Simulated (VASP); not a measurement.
# Where the states of GaS lie

GaS (space group P6₃/mmc, No. 194), a = 3.532 Å and c = 14.994 Å. Calculated in VASP with the PBEsol-D3(BJ) functional (9 × 9 × 2 k-points). The cell was relaxed with PBEsol-D3(BJ). Zero is the top of the valence band.

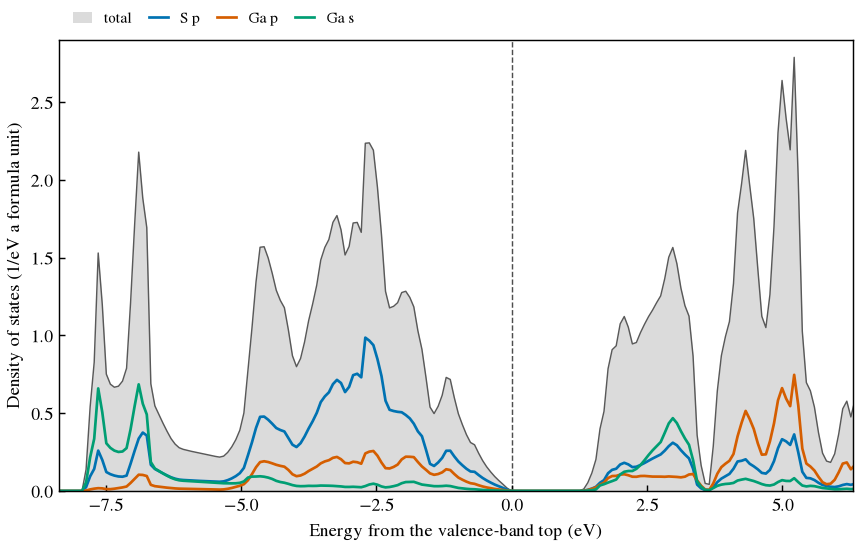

Between 0 and 1.29 eV the mesh has no states: that is the gap. The filled states reach without a break from zero down to about −7.9 eV and hold 7 electrons a formula unit; taken together they are mainly S p (about 35 %). The run's other 12 electrons a formula unit lie deeper. PBEsol as a rule gives too small a gap, so the measured one is probably larger. The curves by orbital and the shares of the total count only what lies inside spheres round the atoms; the rest lies between them.

The run (VASP, SCF and DOS, PBEsol+D3(BJ), GaS, 8 atoms, k-mesh 9×9×2, cutoff 400 eV) took 29 s on 4 MPI ranks of Intel Xeon 6975P-C (Granite Rapids), shared host.
